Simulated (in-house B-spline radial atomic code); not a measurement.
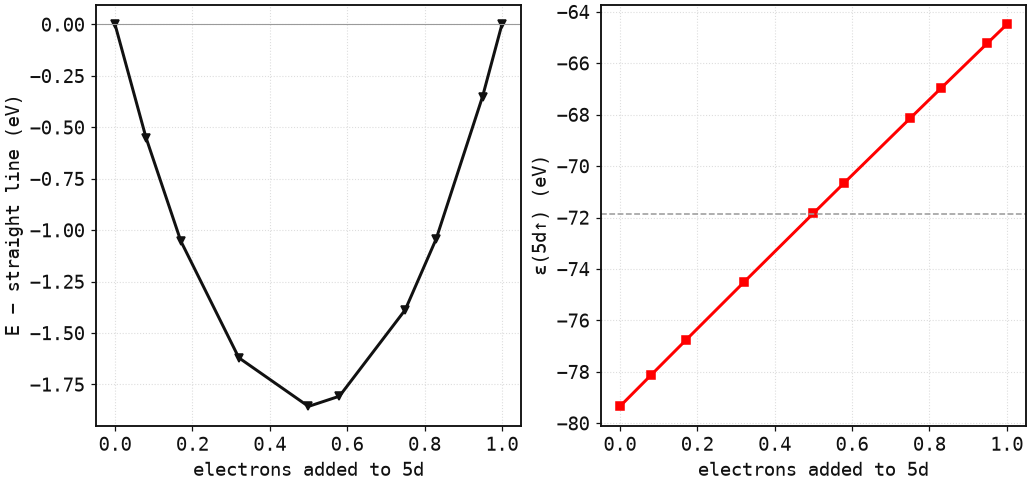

Method: non-relativistic BLYP, spin-polarised, spherical fractional occupations, point nucleus, basis-set limit; computed with an in-house B-spline radial code. The occupation of the 5d shell is varied from Os⁶⁺ ([Xe] 4f14 5d2 (high spin)) to Os⁵⁺ ([Xe] 4f14 5d3 (high spin)), with spherical fractional occupations. The plot shows the total energy less the straight line between the end points, and the eigenvalue of 5d↑ (the dashed line is minus the energy to take the whole electron out).

Question: What does the shape say about the method?

Answer: The curve is convex (below the straight line), with the largest deviation among the points computed, −1.86 eV, at 0.5. The end points differ by 71.9 eV, the energy to take the electron out. The eigenvalue, which is the slope of the energy (Janak's theorem), moves from −79.3 eV at 0 to −64.5 eV at 1; for a straight line it would stay constant, and a parabola would sag by an eighth of this change, scaled to a whole electron, 1.86 eV. Convexity is the mark of the delocalisation error, which puts fractional charges too low; for p, d and f shells the spherical spreading of the fraction adds to it.

Run times: 10 timed runs behind this took 0.12 to 0.25 s of wall time each (median 0.12 s), on one thread (processor not recorded).
